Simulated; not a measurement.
# W: vibrational heat capacity

Tungsten (W) in the cubic space group Im3̄m, with a = 3.184 Å. The phonons behind the curve were computed with PBE by linear response on a 4 × 4 × 4 mesh of wavevectors (a plane-wave cutoff of 420 eV and 24 × 24 × 24 k-points), at the computed lattice constants.

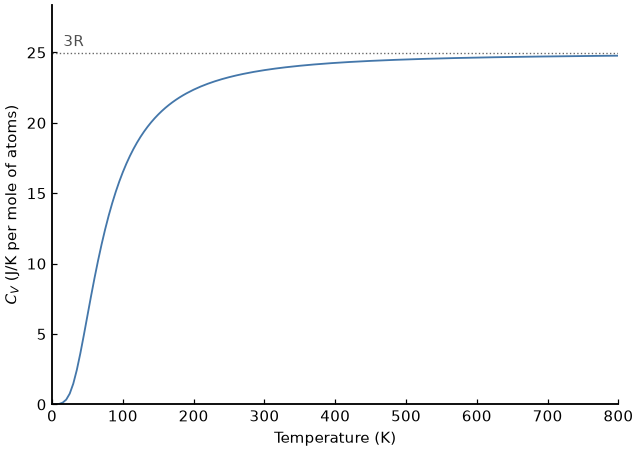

At 300 K the heat capacity is 23.7 J/K per mole of atoms, 95 % of the classical 3R = 24.9. Half of 3R is reached at 75 K and 90 % at 204 K. The highest phonon frequency is 216 cm⁻¹, which corresponds to 310 K: far below that temperature the stiffest modes are hardly excited. All of this is harmonic, at constant volume.

Cost of the run (DFPT phonons, PBE, W, 1 atom, k-mesh 24×24×24, cutoff 420 eV, q-mesh 4×4×4): 3.7 min of wall time on 4 threads of Arm Neoverse V2, shared host.
